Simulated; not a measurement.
# Run report: Co3O4, single-point calculation

- system: Co3O4 (Fd-3m, 14 atoms in the cell)
- method: DFT PBE, scalar-relativistic, plane waves, PAW, no spin polarisation

The structure derives from an entry of the Crystallography Open Database. Figures and captions count atoms from 1; the log counts them from 0 in places.

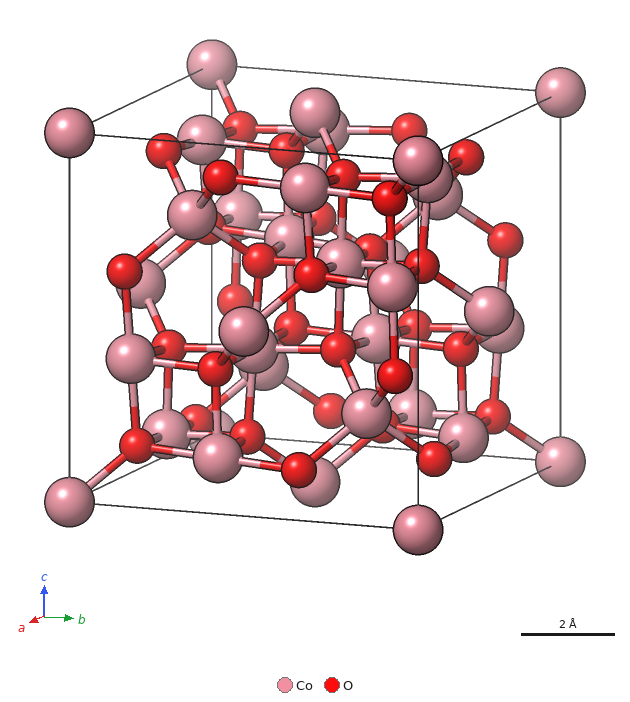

*The structure (ball-and-stick view of the cell 4 times as large as that of the calculation, set on its symmetry axes, seen slightly off an axis).*

## The input
```yaml
crystal:
  lattice:
    - [0.0, 4.0510921729, 4.0510921729]
    - [4.0510921729, 0.0, 4.0510921729]
    - [4.0510921729, 4.0510921729, 0.0]
  atoms:
    - { symbol: Co, position: [0.625, 0.625, 0.625] }
    - { symbol: Co, position: [0.125, 0.625, 0.625] }
    - { symbol: Co, position: [0.625, 0.625, 0.125] }
    - { symbol: Co, position: [0.625, 0.125, 0.625] }
    - { symbol: Co, position: [0.0, 0.0, 0.0] }
    - { symbol: Co, position: [0.25, 0.25, 0.25] }
    - { symbol: O, position: [0.3878328412, 0.3878328412, 0.3878328412] }
    - { symbol: O, position: [0.4134985237, 0.8621671588, 0.8621671588] }
    - { symbol: O, position: [0.3878328412, 0.3878328412, 0.8365014763] }
    - { symbol: O, position: [0.8621671588, 0.4134985237, 0.8621671588] }
    - { symbol: O, position: [0.8365014763, 0.3878328412, 0.3878328412] }
    - { symbol: O, position: [0.8621671588, 0.8621671588, 0.8621671588] }
    - { symbol: O, position: [0.3878328412, 0.8365014763, 0.3878328412] }
    - { symbol: O, position: [0.8621671588, 0.8621671588, 0.4134985237] }
basis:
  ecutwfc: 420
  ecutrho_ratio: 4
kpoints:
  mp_grid: { grid: [8, 8, 8] }
hamiltonian:
  xc: pbe
scf:
  occupations: { method: gaussian, width: 0.05 }
output:
  forces: true
  stress: true
  eigenvalues: true
```

Launch command:
```bash
dft run input.yaml --threads 4 --pin off --max-ram 10240MiB --backend cpu --events-out ev --progress --plain --runs-dir out
```

## What the program printed
```
Engine: dft, x86_64-unknown-linux-gnu
Pseudopotentials: kind: paw
Pseudopotential: Co, paw, valence charge 17, recommended cutoff 420 eV (normal), Co.paw
Pseudopotential: O, paw, valence charge 6, recommended cutoff 420 eV (normal), O.paw
Functional definition: PBE
  parameter kappa = 0.804
  parameter beta = 0.06672455060314922
  exchange = pbe_x(kappa = kappa, mu = beta*pi^2/3)
  correlation = pbe_c(beta = beta)
Crystal: 14 atoms, lattice volume = 132.968 Å³
Basis set: ecut = 420 eV, 2637 PW (Γ), exchange–correlation on 80×80×80 points (8 copies of the dense FFT grid, shifted against one another)
Bands: 90, of which v1, the nominal top of the filled ones, is band 75 counted from 1 (74 counted from 0)
Symmetry: 48 space group operations
Space group: Fd-3m (ITA 227), of the structure as read, at distance tolerance 5.1e-5 Å
k-points: 29 of 512
Non-local potential: Co, projectors of the file, l = 0: 3, l = 1: 2, l = 2: 3, l = 3: 1
Non-local potential: O, projectors of the file, l = 0: 2, l = 1: 2, l = 2: 1
PAW form: soft (Blöchl's): semilocal exchange-correlation on the pseudo side does not see the compensation charge
PAW one-centre angular grid: Co, 590 points (default); XC on 64 Gauss nodes
PAW one-centre angular grid: O, 110 points (default); XC on 64 Gauss nodes
Initial density: superposition of atomic densities (neutral atoms: chi_scale 0, normalization atom), corrected by the library's trained network
Initial wavefunctions: pseudopotential atomic-orbital guess
Functional: x = pbe(κ = 0.804, μ = 0.2195149727645171), c = pbe(β = 0.06672455060314922)
SCF iter   1: F=—  HF=-35289.123897 eV  |F-HF|=—  |Δ(HF+E_count)|=         —  Δρ=5.48e-3  dr2=2.35e-2  ethr=1.77e-3  ⟨swp⟩=6.2  Hψ=8936  notcnv=0
preconditioner: auto → LDOS  [metal: Δε(μ)=0.011 eV  Ē_g=8.731 eV  σ=0.050 eV  W_gap=0.12  n_scr=58 (ndim 8)  ℏωp=32.5 eV  f_vac=0.031  D(μ)=11.49/eV (n_scr^D=136)  β→1.0]
SCF iter   2: F=—  HF=-35289.125529 eV  |F-HF|=—  |Δ(HF+E_count)|=   1.63e-3  Δρ=4.19e-3  dr2=8.59e-3  ethr=1.57e-5  ⟨swp⟩=2.0  Hψ=4760  notcnv=0  defer=135
SCF iter   3: F=—  HF=-35289.123784 eV  |F-HF|=—  |Δ(HF+E_count)|=   1.75e-3  Δρ=1.37e-3  dr2=8.09e-4  ethr=5.73e-6  ⟨swp⟩=2.2  Hψ=3583  notcnv=0  defer=135
SCF iter   4: F=—  HF=-35289.123733 eV  |F-HF|=—  |Δ(HF+E_count)|=   5.02e-5  Δρ=4.54e-4  dr2=2.67e-4  ethr=5.39e-7  ⟨swp⟩=2.2  Hψ=3983  notcnv=0  defer=135
SCF iter   5: F=—  HF=-35289.123758 eV  |F-HF|=—  |Δ(HF+E_count)|=   2.47e-5  Δρ=2.22e-4  dr2=6.26e-5  ethr=1.78e-7  ⟨swp⟩=1.0  Hψ=2469  notcnv=0  defer=135
SCF iter   6: F=—  HF=-35289.123578 eV  |F-HF|=—  |Δ(HF+E_count)|=   1.81e-4  Δρ=9.68e-5  dr2=1.03e-5  ethr=4.17e-8  ⟨swp⟩=1.0  Hψ=2469  notcnv=0  defer=135
SCF iter   7: F=—  HF=-35289.123577 eV  |F-HF|=—  |Δ(HF+E_count)|=   2.08e-7  Δρ=1.13e-5  dr2=1.22e-7  ethr=6.88e-9  ⟨swp⟩=1.0  Hψ=2469  notcnv=0  defer=135
SCF iter   8: F=-35289.123577 eV  HF=-35289.123577 eV  |F-HF|=6.80e-9  |Δ(HF+E_count)|=   3.09e-8  Δρ=2.49e-6  dr2=8.17e-9  ethr=6.67e-11  ⟨swp⟩=8.5  Hψ=8788  notcnv=0
SCF 1 converged in 8 iterations: F = -35289.123577 eV  dr2 = 8.17e-9
  greatest PAW one-centre occupation: 1.001 electrons in one spin orbital (limit 2), on the Co atom at site 5 (counted from 0), in its partial waves of l = 1
SCF converged after 8 iterations
Free energy (F): -35289.123577 eV
Harris-Foulkes:  -35289.123577 eV  (|F-HF|=6.80e-9)
Internal energy: -35289.109822 eV  (E = F + TS)
E sigma→0 (E₀):  -35289.116700 eV
Entropy (-TS):   -0.013755 eV (-0.983 meV/atom)
Fermi energy:    12.473566 eV
--- Per-component energies (eV) ---
  E_band       = -1998.504082
  E_kinetic    = 4085.691430
  E_local      = -23223.833837  (includes V_loc(G=0)·N_el)
  E_nonlocal   = 3132.254632
  E_hartree    = 9586.534221
  E_xc         = -1529.624598
  E_vxc        = -1965.302903  (∫ρ·V_xc dr)
  E_paw        = -10348.400835  (= ΣΔE_a)
  E_vpaw       = -3200.392115  (= ΣTr[D̂ρ^β])
  E_aug_tail   = 0.018940  (compensation charges beyond the density's cutoff)
  E_ewald      = -16991.749776
  E_smearing   = -0.013755  (= −TS)
  E_closure    = 0.000000  (closes the sum)
  Σ components = -35289.123577   (vs F -35289.123577, Δ=0.00e0)
--- Forces (eV/Å), atoms counted from 1 ---
  atom   1  Co     0.00000000    -0.00000000     0.00000000
  atom   2  Co     0.00000000    -0.00000000     0.00000000
  atom   3  Co     0.00000000    -0.00000000     0.00000000
  atom   4  Co     0.00000000     0.00000000     0.00000000
  atom   5  Co     0.00000000    -0.00000000    -0.00000000
  atom   6  Co    -0.00000000    -0.00000000    -0.00000000
  atom   7  O     -0.36101727    -0.36101727    -0.36101727
  atom   8  O      0.36101727    -0.36101727    -0.36101727
  atom   9  O      0.36101727     0.36101727    -0.36101727
  atom  10  O     -0.36101727     0.36101727    -0.36101727
  atom  11  O     -0.36101727     0.36101727     0.36101727
  atom  12  O      0.36101727     0.36101727     0.36101727
  atom  13  O      0.36101727    -0.36101727     0.36101727
  atom  14  O     -0.36101727    -0.36101727     0.36101727
  max |Σ_I F_I| component: 3.33e-16 eV/Å
--- Stress (GPa, compression-positive) ---
       -4.119003      -0.000000      -0.000000
       -0.000000      -4.119003       0.000000
        0.000000       0.000000      -4.119003
  P = ⅓ Tr σ = -4.1190 GPa (-41.190 kbar)
--- Band table (eV; the first three rows and the last of 29) ---
  k-point 0: bands = ["-82.9458", "-82.9398", "-82.9398", "-82.9398", "-82.4093", "-82.4092", "-46.3474", "-46.2893", "-46.2893", "-46.2893", "-46.2107", "-46.2107", "-46.2072", "-46.2072", "-46.2072", "-46.1893", "-46.1893", "-46.1893", "-45.7226", "-45.7226", "-45.7226", "-45.7212", "-45.7212", "-45.7212", "-8.4410", "-7.0463", "-6.7507", "-6.7507", "-6.7507", "-6.7085", "-6.7085", "-6.7085", "3.8303", "4.6943", "4.6943", "4.6943", "5.2523", "5.6643", "5.6643", "6.4724", "6.4724", "6.9200", "6.9200", "6.9200", "7.1774", "7.1774", "7.1774", "7.5255", "7.5255", "7.5255", "8.5313", "8.5313", "8.5313", "8.9473", "8.9473", "8.9473", "10.2952", "10.2952", "11.0881", "11.0881", "11.0881", "11.2891", "11.4737", "11.4737", "11.5491", "11.5491", "11.5491", "11.7534", "11.7534", "11.7534", "11.7974", "11.7974", "11.8597", "11.8597", "11.8597", "12.9093", "12.9093", "12.9093", "14.0360", "14.0360", "14.0360", "14.0636", "14.0636", "14.0636", "14.3725", "14.3725", "15.8365", "20.4834", "20.4834", "20.4834"]
  k-point 1: bands = ["-82.9456", "-82.9399", "-82.9398", "-82.9398", "-82.4093", "-82.4092", "-46.3456", "-46.2905", "-46.2891", "-46.2891", "-46.2104", "-46.2104", "-46.2078", "-46.2069", "-46.2069", "-46.1900", "-46.1900", "-46.1892", "-45.7226", "-45.7226", "-45.7226", "-45.7213", "-45.7212", "-45.7212", "-8.3986", "-7.0802", "-6.7880", "-6.7636", "-6.7636", "-6.6992", "-6.6967", "-6.6967", "3.9128", "4.7570", "4.7570", "4.7867", "5.2664", "5.6762", "5.6762", "6.4441", "6.4441", "6.8997", "6.9357", "6.9357", "7.1404", "7.1404", "7.1485", "7.4514", "7.5347", "7.5347", "8.4185", "8.4185", "8.5776", "8.7436", "8.9109", "8.9109", "10.4081", "10.4081", "11.0775", "11.0958", "11.0958", "11.2900", "11.4831", "11.4831", "11.5467", "11.5467", "11.5490", "11.7315", "11.7315", "11.7500", "11.7500", "11.7633", "11.9003", "11.9572", "11.9572", "12.8634", "12.8779", "12.8779", "13.9976", "13.9976", "14.0073", "14.0076", "14.0440", "14.0440", "14.3355", "14.3355", "16.0524", "20.0310", "20.4612", "20.4612"]
  k-point 2: bands = ["-82.9451", "-82.9404", "-82.9398", "-82.9398", "-82.4093", "-82.4091", "-46.3409", "-46.2938", "-46.2884", "-46.2884", "-46.2099", "-46.2099", "-46.2092", "-46.2060", "-46.2060", "-46.1921", "-46.1921", "-46.1892", "-45.7226", "-45.7226", "-45.7225", "-45.7213", "-45.7212", "-45.7212", "-8.2793", "-7.2012", "-6.8251", "-6.7838", "-6.7838", "-6.7070", "-6.6791", "-6.6791", "4.1371", "4.9283", "4.9283", "5.0295", "5.2984", "5.7120", "5.7120", "6.3553", "6.3553", "6.8452", "6.9736", "6.9736", "7.0742", "7.0742", "7.0851", "7.2719", "7.5005", "7.5005", "8.1815", "8.1815", "8.2507", "8.6843", "8.8695", "8.8695", "10.6331", "10.6331", "10.9970", "11.1100", "11.1100", "11.2873", "11.4279", "11.4279", "11.5486", "11.5750", "11.5750", "11.7056", "11.7056", "11.7764", "11.7764", "11.7908", "12.0540", "12.0840", "12.0840", "12.7713", "12.7911", "12.7911", "13.8483", "13.8964", "13.8964", "13.9373", "13.9803", "13.9803", "14.2736", "14.2736", "16.6106", "19.5157", "20.5618", "20.5618"]
  k-point 28: bands = ["-82.9427", "-82.9427", "-82.9398", "-82.9398", "-82.4092", "-82.4092", "-46.3168", "-46.3168", "-46.2857", "-46.2857", "-46.2112", "-46.2112", "-46.2052", "-46.2052", "-46.1996", "-46.1996", "-46.1946", "-46.1946", "-45.7228", "-45.7228", "-45.7219", "-45.7219", "-45.7211", "-45.7211", "-7.6876", "-7.6876", "-7.0046", "-7.0046", "-6.6720", "-6.6720", "-6.6651", "-6.6651", "5.0491", "5.0491", "5.4914", "5.4914", "5.8490", "5.8490", "6.0859", "6.0859", "6.1011", "6.1011", "6.7151", "6.7151", "6.9473", "6.9473", "7.0087", "7.0087", "7.3369", "7.3369", "7.8550", "7.8550", "8.4339", "8.4339", "8.5110", "8.5110", "10.9061", "10.9061", "11.1202", "11.1202", "11.2234", "11.2234", "11.3001", "11.3001", "11.4840", "11.4840", "11.6182", "11.6182", "11.8120", "11.8120", "11.9407", "11.9407", "12.3932", "12.3932", "12.4805", "12.4805", "12.5338", "12.5338", "13.6035", "13.6035", "13.6062", "13.6062", "13.7997", "13.7997", "14.0389", "14.0389", "18.9679", "18.9679", "20.3255", "20.3256"]
```

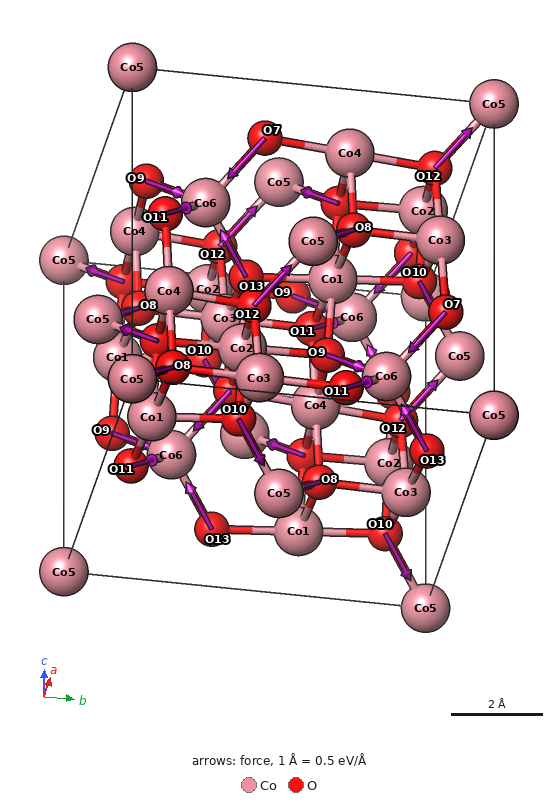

*Forces on the atoms as pink arrows (ball-and-stick view of the cell 4 times as large as that of the calculation, set on its symmetry axes, seen at an oblique angle; atoms are numbered from 1 in the order of the input).*

The largest act on all 8 O atoms (0.63 eV/Å). The geometry is not a stationary point of this energy.

## Results in brief

```csv
quantity,value
outcome,converged
space group (tolerance 0.01 Å),Fd-3m (227)
electrons treated,150
free energy,−35289.1236 eV
Fermi energy,12.474 eV
gap on the k-point mesh,none (metallic)
pressure,−4.12 GPa
largest force (length of the vector),0.625 eV/Å
hardware,"4 threads of Intel Xeon @ 2.50GHz (Skylake/Cascade Lake), 64 GiB of memory available, shared host"
wall time,4.8 s (CPU time 18 s)
peak memory,0.79 GiB
```

## Remarks

The run has no spin polarisation, so a magnetic state may lie lower.
